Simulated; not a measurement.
# Rb2Cu: from a guess to a relaxed structure, part 3 of 3

The task: take a trial cell of Rb2Cu to zero force and stress.

DFT PBE, scalar-relativistic, plane waves, PAW. The steps go on from the part before.

## Step 4: Full relaxation

The end of the coarse run is made exact in the group found at a tolerance of 0.06 Å and reduced to its primitive cell.

File input.yaml:

```yaml
crystal:
  lattice:
    - [6.0840902101, 0.0, 0.0]
    - [-3.0420451051, 5.2689766809, 0.0]
    - [0.0, 0.0, 4.154330425]
  atoms:
    - { symbol: Rb, position: [0.6666666667, 0.3333333333, 0.5] }
    - { symbol: Rb, position: [0.3333333333, 0.6666666667, 0.5] }
    - { symbol: Cu, position: [0.0, 0.0, 0.0] }
basis:
  ecutwfc: 420
kpoints:
  mp_grid: { grid: [12, 12, 12] }
hamiltonian:
  xc: pbe
scf:
  occupations: { method: gaussian, width: 0.1 }
output:
  forces: true
  stress: true
  eigenvalues: true
relax:
  adjacent_minimum: "off"
  f_tol: 0.01
  max_steps: 80
  cell: { stress_tol: 0.05 }
```

Started as:

```bash
> dft run input.yaml --threads 1 --pin off --max-ram 2048MiB --backend cpu --events-out ev --progress --plain --runs-dir out
```

Output:

```text
Warning: RAYON_NUM_THREADS=1 ignored (pool sized by the plan → 1); use --threads N
Engine: dft, aarch64-unknown-linux-gnu
Pseudopotentials: kind: paw
Pseudopotential: Rb, paw, valence charge 9, recommended cutoff 420 eV (normal), Rb.paw
Pseudopotential: Cu, paw, valence charge 19, recommended cutoff 420 eV (normal), Cu.paw
Functional definition: PBE
  parameter kappa = 0.804
  parameter beta = 0.06672455060314922
  exchange = pbe_x(kappa = kappa, mu = beta*pi^2/3)
  correlation = pbe_c(beta = beta)
Crystal: 3 atoms, lattice volume = 133.175 Å³
Basis set: ecut = 420 eV, 2599 PW (Γ), exchange–correlation on 90×90×60 points (8 copies of the dense FFT grid, shifted against one another)
Bands: 23, of which v1, the nominal top of the filled ones, is band 19 counted from 1 (18 counted from 0)
Symmetry: 24 space group operations
Space group: P6/mmm (ITA 191), of the structure as read, at distance tolerance 5.1e-5 Å
k-points: 133 of 1728
Non-local potential: Rb, projectors of the file, l = 0: 3, l = 1: 2, l = 2: 2
Non-local potential: Cu, projectors of the file, l = 0: 3, l = 1: 2, l = 2: 3, l = 3: 1
PAW form: soft (Blöchl's): semilocal exchange-correlation on the pseudo side does not see the compensation charge
PAW one-centre angular grid: Rb, 110 points (default); XC on 64 Gauss nodes
PAW one-centre angular grid: Cu, 590 points (default); XC on 64 Gauss nodes
Initial density: superposition of atomic densities (neutral atoms: chi_scale 0, normalization atom), corrected by the library's trained network
Initial wavefunctions: pseudopotential atomic-orbital guess
Functional: x = pbe(κ = 0.804, μ = 0.2195149727645171), c = pbe(β = 0.06672455060314922)
SCF iter   1: F=—  HF=-13158.299346 eV  |F-HF|=—  |Δ(HF+E_count)|=         —  Δρ=4.10e-3  dr2=1.62e-2  ethr=1.77e-3  ⟨swp⟩=5.8  Hψ=14539  notcnv=0
preconditioner: auto → Kerker (q_TF=auto, 2.204 Å⁻¹)  [metal: Δε(μ)=0.031 eV  Ē_g=9.072 eV  σ=0.100 eV  W_gap=0.17  n_scr=26 (ndim 8)  ℏωp=16.1 eV  f_vac=0.000  D(μ)=1.20/eV (n_scr^D=6)]
SCF iter   2: F=—  HF=-13158.300992 eV  |F-HF|=—  |Δ(HF+E_count)|=   1.65e-3  Δρ=3.29e-3  dr2=9.25e-3  ethr=4.39e-5  ⟨swp⟩=2.5  Hψ=6121  notcnv=0  defer=1
SCF iter   3: F=—  HF=-13158.298612 eV  |F-HF|=—  |Δ(HF+E_count)|=   2.38e-3  Δρ=1.13e-3  dr2=1.82e-3  ethr=2.50e-5  ⟨swp⟩=2.0  Hψ=4175  notcnv=0  defer=4
SCF iter   4: F=—  HF=-13158.298449 eV  |F-HF|=—  |Δ(HF+E_count)|=   1.63e-4  Δρ=2.66e-4  dr2=2.32e-4  ethr=4.91e-6  ⟨swp⟩=2.0  Hψ=3787  notcnv=0  defer=4
SCF iter   5: F=—  HF=-13158.298432 eV  |F-HF|=—  |Δ(HF+E_count)|=   1.70e-5  Δρ=8.92e-5  dr2=1.79e-5  ethr=6.28e-7  ⟨swp⟩=2.0  Hψ=3859  notcnv=0  defer=4
SCF iter   6: F=—  HF=-13158.298428 eV  |F-HF|=—  |Δ(HF+E_count)|=   4.34e-6  Δρ=5.22e-5  dr2=3.09e-6  ethr=4.85e-8  ⟨swp⟩=2.4  Hψ=4127  notcnv=0  defer=4
SCF iter   7: F=—  HF=-13158.298429 eV  |F-HF|=—  |Δ(HF+E_count)|=   1.54e-6  Δρ=1.32e-5  dr2=4.79e-7  ethr=8.36e-9  ⟨swp⟩=2.0  Hψ=4009  notcnv=0  defer=4
SCF iter   8: F=—  HF=-13158.298429 eV  |F-HF|=—  |Δ(HF+E_count)|=   1.57e-7  Δρ=6.64e-6  dr2=1.02e-7  ethr=2.70e-10  ⟨swp⟩=6.2  Hψ=13561  notcnv=0
SCF iter   9: F=-13158.298429 eV  HF=-13158.298429 eV  |F-HF|=5.03e-9  |Δ(HF+E_count)|=   8.80e-9  Δρ=1.92e-6  dr2=1.06e-8  ethr=2.70e-10  ⟨swp⟩=4.4  Hψ=10840  notcnv=0
SCF 1 converged in 9 iterations: F = -13158.298429 eV  dr2 = 1.06e-8
relax step   1: F+E_penalty+E_count = -13158.29842925 eV  Δ(F+E_penalty+E_count) = +0.000e0 eV  max|allowed force component| = 1.172e-16 eV/Å  Δτ_max = 0.0000 Å  P = +0.211 GPa  Ω = 133.175 Å³  (9 SCF iters, dr2 threshold 1.00e-7 eV, accepted)
Crystal: 3 atoms, lattice volume = 133.881 Å³
Basis set: ecut = 420 eV, 2647 PW (Γ), exchange–correlation on 90×90×60 points (8 copies of the dense FFT grid, shifted against one another)
Initial density: handed on by an earlier stage of this run
Initial wavefunctions: those handed on with the density
iter 1 solved again at ethr=2.52e-6 eV; its pass at ethr=3.10e-3 eV (dr2=9.31e-4 eV) is discarded
SCF iter   1: F=—  HF=-13158.304780 eV  |F-HF|=—  |Δ(HF+E_count)|=         —  Δρ=9.00e-4  dr2=9.46e-4  ethr=2.52e-6  ⟨swp⟩=2.3  Hψ=18814  notcnv=0
preconditioner: auto → Kerker (q_TF=auto, 2.202 Å⁻¹)  [metal: Δε(μ)=0.064 eV  Ē_g=9.036 eV  σ=0.100 eV  W_gap=0.35  n_scr=26 (ndim 8)  ℏωp=16.0 eV  f_vac=0.000  D(μ)=1.12/eV (n_scr^D=6)]
SCF iter   2: F=—  HF=-13158.304769 eV  |F-HF|=—  |Δ(HF+E_count)|=   1.06e-5  Δρ=8.94e-4  dr2=5.27e-4  ethr=2.52e-6  ⟨swp⟩=2.0  Hψ=5503  notcnv=0
SCF iter   3: F=—  HF=-13158.304626 eV  |F-HF|=—  |Δ(HF+E_count)|=   1.43e-4  Δρ=1.71e-4  dr2=4.29e-5  ethr=1.42e-6  ⟨swp⟩=2.0  Hψ=3774  notcnv=0
SCF iter   4: F=—  HF=-13158.304619 eV  |F-HF|=—  |Δ(HF+E_count)|=   6.95e-6  Δρ=7.81e-5  dr2=4.31e-6  ethr=1.16e-7  ⟨swp⟩=2.0  Hψ=3905  notcnv=0
SCF iter   5: F=—  HF=-13158.304621 eV  |F-HF|=—  |Δ(HF+E_count)|=   1.52e-6  Δρ=1.77e-5  dr2=4.20e-7  ethr=1.16e-8  ⟨swp⟩=2.0  Hψ=3931  notcnv=0
SCF iter   6: F=-13158.304621 eV  HF=-13158.304621 eV  |F-HF|=9.54e-8  |Δ(HF+E_count)|=   4.69e-8  Δρ=1.14e-5  dr2=2.20e-7  ethr=8.11e-10  ⟨swp⟩=5.3  Hψ=13145  notcnv=0
SCF 2 converged in 6 iterations: F = -13158.304621 eV  dr2 = 2.20e-7
relax step   2: F+E_penalty+E_count = -13158.30462061 eV  Δ(F+E_penalty+E_count) = -6.191e-3 eV  max|allowed force component| = 1.049e-16 eV/Å  Δτ_max = 0.0000 Å  P = +0.160 GPa  Ω = 133.881 Å³  energy of the carried Pulay correction = -4.066e-5 eV  (6 SCF iters, dr2 threshold 3.00e-7 eV, accepted)
Crystal: 3 atoms, lattice volume = 135.822 Å³
Basis set: ecut = 420 eV, 2677 PW (Γ), exchange–correlation on 90×90×60 points (8 copies of the dense FFT grid, shifted against one another)
iter 1 solved again at ethr=1.84e-5 eV; its pass at ethr=3.10e-3 eV (dr2=6.79e-3 eV) is discarded
SCF iter   1: F=—  HF=-13158.312315 eV  |F-HF|=—  |Δ(HF+E_count)|=         —  Δρ=2.40e-3  dr2=6.98e-3  ethr=1.84e-5  ⟨swp⟩=2.2  Hψ=19768  notcnv=0
preconditioner: auto → Kerker (q_TF=auto, 2.197 Å⁻¹)  [metal: Δε(μ)=0.078 eV  Ē_g=9.021 eV  σ=0.100 eV  W_gap=0.41  n_scr=26 (ndim 8)  ℏωp=15.9 eV  f_vac=0.000  D(μ)=0.92/eV (n_scr^D=0)]
SCF iter   2: F=—  HF=-13158.312278 eV  |F-HF|=—  |Δ(HF+E_count)|=   3.63e-5  Δρ=2.40e-3  dr2=3.87e-3  ethr=1.84e-5  ⟨swp⟩=2.0  Hψ=5344  notcnv=0
SCF iter   3: F=—  HF=-13158.311241 eV  |F-HF|=—  |Δ(HF+E_count)|=   1.04e-3  Δρ=4.42e-4  dr2=3.37e-4  ethr=1.05e-5  ⟨swp⟩=2.0  Hψ=3775  notcnv=0
SCF iter   4: F=—  HF=-13158.311182 eV  |F-HF|=—  |Δ(HF+E_count)|=   5.85e-5  Δρ=2.28e-4  dr2=4.51e-5  ethr=9.10e-7  ⟨swp⟩=2.0  Hψ=4058  notcnv=0
SCF iter   5: F=—  HF=-13158.311198 eV  |F-HF|=—  |Δ(HF+E_count)|=   1.59e-5  Δρ=1.20e-4  dr2=1.99e-5  ethr=1.22e-7  ⟨swp⟩=2.0  Hψ=3939  notcnv=0
SCF iter   6: F=—  HF=-13158.311198 eV  |F-HF|=—  |Δ(HF+E_count)|=   5.06e-7  Δρ=6.66e-5  dr2=7.03e-6  ethr=5.37e-8  ⟨swp⟩=1.1  Hψ=3058  notcnv=0
SCF iter   7: F=-13158.311197 eV  HF=-13158.311197 eV  |F-HF|=3.52e-8  |Δ(HF+E_count)|=   6.49e-7  Δρ=6.81e-6  dr2=1.54e-7  ethr=8.11e-10  ⟨swp⟩=5.2  Hψ=16385  notcnv=0
SCF 3 converged in 7 iterations: F = -13158.311197 eV  dr2 = 1.54e-7
relax step   3: F+E_penalty+E_count = -13158.31119688 eV  Δ(F+E_penalty+E_count) = -6.576e-3 eV  max|allowed force component| = 4.318e-17 eV/Å  Δτ_max = 0.0000 Å  P = +0.035 GPa  Ω = 135.822 Å³  energy of the carried Pulay correction = -1.509e-4 eV  (7 SCF iters, dr2 threshold 3.00e-7 eV, accepted)
Crystal: 3 atoms, lattice volume = 136.166 Å³
Basis set: ecut = 420 eV, 2701 PW (Γ), exchange–correlation on 90×90×60 points (8 copies of the dense FFT grid, shifted against one another)
iter 1 solved again at ethr=8.49e-7 eV; its pass at ethr=3.10e-3 eV (dr2=3.14e-4 eV) is discarded
SCF iter   1: F=—  HF=-13158.311297 eV  |F-HF|=—  |Δ(HF+E_count)|=         —  Δρ=4.18e-4  dr2=2.39e-4  ethr=8.49e-7  ⟨swp⟩=2.2  Hψ=16285  notcnv=0
preconditioner: auto → Kerker (q_TF=auto, 2.196 Å⁻¹)  [metal: Δε(μ)=0.069 eV  Ē_g=8.995 eV  σ=0.100 eV  W_gap=0.36  n_scr=26 (ndim 8)  ℏωp=15.9 eV  f_vac=0.000  D(μ)=0.93/eV (n_scr^D=0)]
SCF iter   2: F=—  HF=-13158.311299 eV  |F-HF|=—  |Δ(HF+E_count)|=   1.81e-6  Δρ=4.51e-4  dr2=1.33e-4  ethr=6.47e-7  ⟨swp⟩=2.0  Hψ=5330  notcnv=0
SCF iter   3: F=—  HF=-13158.311262 eV  |F-HF|=—  |Δ(HF+E_count)|=   3.62e-5  Δρ=5.91e-5  dr2=7.67e-6  ethr=3.59e-7  ⟨swp⟩=2.0  Hψ=3773  notcnv=0
SCF iter   4: F=—  HF=-13158.311258 eV  |F-HF|=—  |Δ(HF+E_count)|=   4.33e-6  Δρ=4.28e-5  dr2=1.40e-6  ethr=2.07e-8  ⟨swp⟩=2.0  Hψ=3926  notcnv=0
SCF iter   5: F=—  HF=-13158.311258 eV  |F-HF|=—  |Δ(HF+E_count)|=   6.88e-8  Δρ=2.15e-5  dr2=5.29e-7  ethr=3.78e-9  ⟨swp⟩=2.0  Hψ=3921  notcnv=0
SCF iter   6: F=—  HF=-13158.311258 eV  |F-HF|=—  |Δ(HF+E_count)|=   1.35e-8  Δρ=9.62e-6  dr2=1.30e-7  ethr=1.43e-9  ⟨swp⟩=1.2  Hψ=3090  notcnv=0
SCF iter   7: F=-13158.311258 eV  HF=-13158.311258 eV  |F-HF|=1.31e-9  |Δ(HF+E_count)|=   9.03e-9  Δρ=1.29e-6  dr2=4.75e-9  ethr=2.43e-11  ⟨swp⟩=4.0  Hψ=13953  notcnv=0
SCF 4 converged in 7 iterations: F = -13158.311258 eV  dr2 = 4.75e-9
relax step   4: F+E_penalty+E_count = -13158.31125806 eV  Δ(F+E_penalty+E_count) = -6.118e-5 eV  max|allowed force component| = 7.401e-17 eV/Å  Δτ_max = 0.0000 Å  P = +0.020 GPa  Ω = 136.166 Å³  energy of the carried Pulay correction = -1.692e-4 eV  (7 SCF iters, dr2 threshold 8.99e-9 eV, accepted)
Initial wavefunctions: pseudopotential atomic-orbital guess (no wavefunctions were taken with the density)
iter 1 solved again at ethr=1.14e-7 eV; its pass at ethr=3.10e-3 eV (dr2=4.21e-5 eV) is discarded
SCF iter   1: F=—  HF=-13158.308471 eV  |F-HF|=—  |Δ(HF+E_count)|=         —  Δρ=2.79e-4  dr2=3.34e-6  ethr=1.14e-7  ⟨swp⟩=3.9  Hψ=24295  notcnv=0
preconditioner: auto → Kerker (q_TF=auto, 2.196 Å⁻¹)  [metal: Δε(μ)=0.069 eV  Ē_g=8.991 eV  σ=0.100 eV  W_gap=0.36  n_scr=26 (ndim 8)  ℏωp=15.9 eV  f_vac=0.000  D(μ)=0.93/eV (n_scr^D=0)]
SCF iter   2: F=—  HF=-13158.310678 eV  |F-HF|=—  |Δ(HF+E_count)|=   2.21e-3  Δρ=1.42e-4  dr2=8.37e-7  ethr=9.03e-9  ⟨swp⟩=2.0  Hψ=4722  notcnv=0
SCF iter   3: F=—  HF=-13158.311304 eV  |F-HF|=—  |Δ(HF+E_count)|=   6.25e-4  Δρ=5.69e-5  dr2=7.95e-7  ethr=2.26e-9  ⟨swp⟩=2.0  Hψ=5407  notcnv=0
SCF iter   4: F=—  HF=-13158.311381 eV  |F-HF|=—  |Δ(HF+E_count)|=   7.77e-5  Δρ=1.39e-5  dr2=5.95e-8  ethr=2.15e-9  ⟨swp⟩=2.0  Hψ=3914  notcnv=0
SCF iter   5: F=—  HF=-13158.311387 eV  |F-HF|=—  |Δ(HF+E_count)|=   5.53e-6  Δρ=1.98e-6  dr2=8.49e-9  ethr=1.61e-10  ⟨swp⟩=2.0  Hψ=3898  notcnv=0
SCF iter   6: F=—  HF=-13158.311387 eV  |F-HF|=—  |Δ(HF+E_count)|=   7.27e-8  Δρ=5.43e-7  dr2=5.61e-10  ethr=2.29e-11  ⟨swp⟩=2.0  Hψ=3903  notcnv=0
SCF iter   7: F=—  HF=-13158.311387 eV  |F-HF|=—  |Δ(HF+E_count)|=  9.93e-10  Δρ=2.07e-7  dr2=2.13e-10  ethr=1.52e-12  ⟨swp⟩=2.0  Hψ=3747  notcnv=0
SCF iter   8: F=—  HF=-13158.311387 eV  |F-HF|=—  |Δ(HF+E_count)|=  5.46e-12  Δρ=2.29e-7  dr2=2.62e-10  ethr=1.00e-12  ⟨swp⟩=1.0  Hψ=3059  notcnv=0
SCF iter   9: F=-13158.311387 eV  HF=-13158.311387 eV  |F-HF|=1.27e-11  |Δ(HF+E_count)|=  3.09e-11  Δρ=4.53e-8  dr2=1.21e-11  ethr=1.00e-12  ⟨swp⟩=5.0  Hψ=14819  notcnv=0
SCF 5 converged in 9 iterations: F = -13158.311387 eV  dr2 = 1.21e-11
relax step   5: F+E_penalty+E_count = -13158.31138679 eV  Δ(F+E_penalty+E_count) = -1.287e-4 eV  max|allowed force component| = 5.551e-17 eV/Å  Δτ_max = 0.0000 Å  P = +0.019 GPa  Ω = 136.166 Å³  stress off target by 2.62e-2 GPa  SCF on the basis re-selected at this cell (its energy is not comparable with the rows above)  (9 SCF iters)
basis re-selected at this cell: Δ(F+E_penalty+E_count) = -1.287e-4 eV, ΔP = -0.001 GPa vs the last step (what re-selecting the basis moved, of the pressure what is left beyond the Pulay correction that the steps carried, after the strain that the cell walked since its last selection, with what the two solves' SCF thresholds leave and, on support functions, any second-order correction that the steps lacked; it is no measure of the basis error at this ecutwfc). This SCF's stress stands 2.62e-2 GPa from its target on what of the cell is left free (relax.cell.stress_tol is 5.00e-2 GPa) and its largest allowed force component is 5.55e-17 eV/Å (relax.f_tol is 1.00e-2 eV/Å): within both
SCF converged after 9 iterations
Free energy (F): -13158.311387 eV
Harris-Foulkes:  -13158.311387 eV  (|F-HF|=1.27e-11)
Internal energy: -13158.306716 eV  (E = F + TS)
E sigma→0 (E₀):  -13158.309051 eV
Entropy (-TS):   -0.004671 eV (-1.557 meV/atom)
Fermi energy:    4.805608 eV
--- Per-component energies (eV) ---
  E_band       = -756.449856
  E_kinetic    = 683.390452
  E_local      = -7702.485044  (includes V_loc(G=0)·N_el)
  E_nonlocal   = 746.719800
  E_hartree    = 3221.381341
  E_xc         = -346.354092
  E_vxc        = -383.389519  (∫ρ·V_xc dr)
  E_paw        = -6908.391246  (= ΣΔE_a)
  E_vpaw       = -543.448692  (= ΣTr[D̂ρ^β])
  E_aug_tail   = 0.000272  (compensation charges beyond the density's cutoff)
  E_ewald      = -2852.568199
  E_smearing   = -0.004671  (= −TS)
  E_closure    = 0.000000  (closes the sum)
  Σ components = -13158.311387   (vs F -13158.311387, Δ=0.00e0)
--- Forces (eV/Å), atoms counted from 1 ---
  atom   1  Rb    -0.00000000    -0.00000000     0.00000000
  atom   2  Rb     0.00000000     0.00000000     0.00000000
  atom   3  Cu     0.00000000     0.00000000     0.00000000
  max |Σ_I F_I| component: 2.78e-17 eV/Å
--- Stress (GPa, compression-positive) ---
        0.014956      -0.000000       0.000000
       -0.000000       0.014956       0.000000
        0.000000       0.000000       0.026209
  P = ⅓ Tr σ = 0.0187 GPa (0.187 kbar)
--- Band table (eV; the first three rows and the last of 133) ---
  k-point 0: bands = ["-106.7361", "-64.1520", "-64.1520", "-64.1114", "-24.3494", "-24.2206", "-8.7217", "-8.7217", "-8.2585", "-8.1231", "-8.1231", "-8.1013", "1.3559", "2.9572", "2.9911", "2.9911", "3.0897", "3.0897", "5.8106", "5.8106", "6.0951", "7.3353", "7.8520"]
  k-point 1: bands = ["-106.7361", "-64.1520", "-64.1520", "-64.1114", "-24.3478", "-24.2192", "-8.7182", "-8.7182", "-8.2864", "-8.1240", "-8.1207", "-8.1207", "1.4334", "2.9687", "2.9900", "2.9900", "3.0812", "3.0812", "5.8614", "5.8614", "6.2052", "7.4920", "7.7485"]
  k-point 2: bands = ["-106.7361", "-64.1520", "-64.1520", "-64.1114", "-24.3436", "-24.2154", "-8.7086", "-8.7086", "-8.3614", "-8.1851", "-8.1142", "-8.1142", "1.6591", "2.9870", "2.9870", "3.0001", "3.0586", "3.0586", "6.0087", "6.0087", "6.5157", "7.3892", "7.4750"]
  k-point 132: bands = ["-106.7361", "-64.1520", "-64.1520", "-64.1114", "-24.2636", "-24.2636", "-8.7537", "-8.5385", "-8.5385", "-8.3849", "-8.3849", "-7.9932", "2.9196", "2.9749", "2.9749", "3.0141", "3.0141", "3.5753", "5.3735", "5.5238", "5.5238", "7.4114", "7.4114"]
--- Relaxed structure (4 steps of the walk, 4 accepted, 1 SCFs on fresh bases) ---
  F+E_penalty+E_count = -13158.31138679 eV   max|allowed force component| = 5.551e-17 eV/Å   (the final SCF, on the basis selected at the relaxed cell)
  cell:  # Å, volume = 136.1659 Å³
    - [6.222780942956218, 2.952558473291784e-11, 0.0]
    - [-3.111390471503679, 5.389086378771006, 0.0]
    - [0.0, 0.0, 4.060398387776178]
  atoms:
    - { symbol: Rb, position: [0.6666666666666666, 0.33333333333333337, 0.5] }
    - { symbol: Rb, position: [0.3333333333333333, 0.6666666666666666, 0.5] }
    - { symbol: Cu, position: [1.7575540242790947e-34, 7.716587776011487e-35, 0.0] }
```

Wall time 1.7 min (1 thread of Arm Neoverse V2, shared host); peak memory 0.61 GiB.

The steps of the relaxation:

| step | energy from step 1 (eV/cell) | largest force component (eV/Å) | pressure (GPa) | volume (Å³) |
| --- | --- | --- | --- | --- |
| 1 | 0.0000 | 0.0000 | 0.21 | 133.18 |
| 2 | -0.0062 | 0.0000 | 0.16 | 133.88 |
| 3 | -0.0128 | 0.0000 | 0.04 | 135.82 |
| 4 | -0.0128 | 0.0000 | 0.02 | 136.17 |
| 5 | -0.0130 | 0.0000 | 0.02 | 136.17 |

Step 1 is the start. Step 5 repeats the geometry before it on a plane-wave basis chosen anew for that cell, so its energy need not be comparable with the rows above.

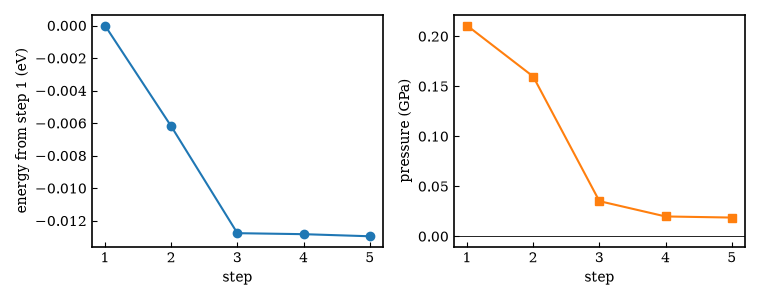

Energy and pressure along the relaxation.

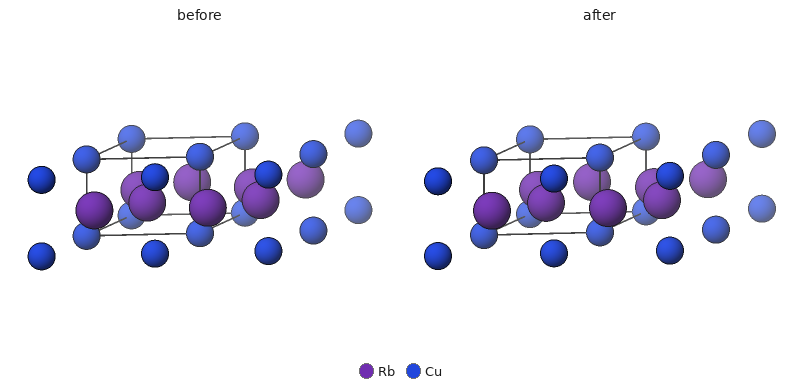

Before and after, at one scale.

|  | before | after | change |
| --- | --- | --- | --- |
| a (Å) | 6.084 | 6.223 | +2.3 % |
| b (Å) | 6.084 | 6.223 | +2.3 % |
| c (Å) | 4.154 | 4.060 | -2.3 % |
| volume (Å³/atom) | 44.39 | 45.39 | +2.2 % |
| shortest distance (Å) | 3.513 | 3.593 | +2.3 % |
| space group (0.01 Å) | P6/mmm | P6/mmm | same |

The run keeps the 24 symmetry operations of the start, so it could not have lowered the symmetry.

## Step 5: Changing settings: xc rpbe, preconditioner ldos, ecutwfc left out

Changes to input.yaml since step 4:

```diff
@@ -9,4 +9,2 @@
     - { symbol: Cu, position: [0.0, 0.0, 0.0] }
-basis:
-  ecutwfc: 420
 kpoints:
@@ -14,9 +12,10 @@
 hamiltonian:
-  xc: pbe
+  xc: rpbe
 scf:
   occupations: { method: gaussian, width: 0.1 }
+  mixing: { preconditioner: ldos }
 output:
   forces: true
+  eigenvalues: true
   stress: true
-  eigenvalues: true
 relax:
```

Started as:

```bash
> dft run input.yaml --threads 1 --pin off --max-ram 2048MiB --backend cpu --events-out ev --progress --plain --runs-dir out
```

Output, shortened:

```text
Warning: RAYON_NUM_THREADS=1 ignored (pool sized by the plan → 1); use --threads N
[...]
[... 3 set-up lines as earlier in the session ...]
Functional definition: RPBE
[...]
Crystal: 3 atoms, lattice volume = 133.175 Å³
[...]
  F+E_penalty+E_count = -13177.16194876 eV   max|allowed force component| = 3.392e-17 eV/Å   (the final SCF, on the basis selected at the relaxed cell)
  cell:  # Å, volume = 155.4680 Å³
    - [6.494246515843368, 3.081362661755623e-11, 0.0]
    - [-3.2471232579483695, 5.624182461143529, 0.0]
    - [0.0, 0.0, 4.25650103254379]
  atoms:
    - { symbol: Rb, position: [0.6666666666666666, 0.33333333333333337, 0.5] }
    - { symbol: Rb, position: [0.33333333333333337, 0.6666666666666666, 0.5] }
    - { symbol: Cu, position: [-7.255334952813301e-34, -9.341132570680322e-35, 0.0] }
```

Run time: 2.2 min. Hardware: 1 thread of Arm Neoverse V2, shared host; peak memory 0.66 GiB.

```tsv
run	ending	energy change	pressure (GPa)	gap (eV)	force (eV/Å)	cycles	time
step 4	converged	-	0.0	0.00	0.00	-	1.7 min
variant	converged	not comparable	0.0	0.00	0.00	-	2.2 min
```

After a change of functional the difference of the totals has no physical meaning; the final volume goes from 136.17 to 155.47 Å³.

## Step 6: Summary of results

The summary covers parts 1 to 3. Changes of volume or cell count from the first structure of part 1.

| quantity | value |
| --- | --- |
| symmetry at the end (tolerance 0.05 Å) | space group P6/mmm (No. 191) |
| conventional cell | a = 6.223 Å, b = 6.223 Å, c = 4.060 Å, α = 90.00°, β = 90.00°, γ = 120.00° |
| volume | 45.39 Å³/atom |
| energy over the elements | +0.52 eV/atom |
| gap on the mesh | none (metal) |

The space group P6/mmm (No. 191) is kept, and the volume per atom grows by 70.1 % from the first guess. With a positive formation energy it can't be a ground state. No finished test with a distortion of lower symmetry is shown, so the end may be a saddle point.
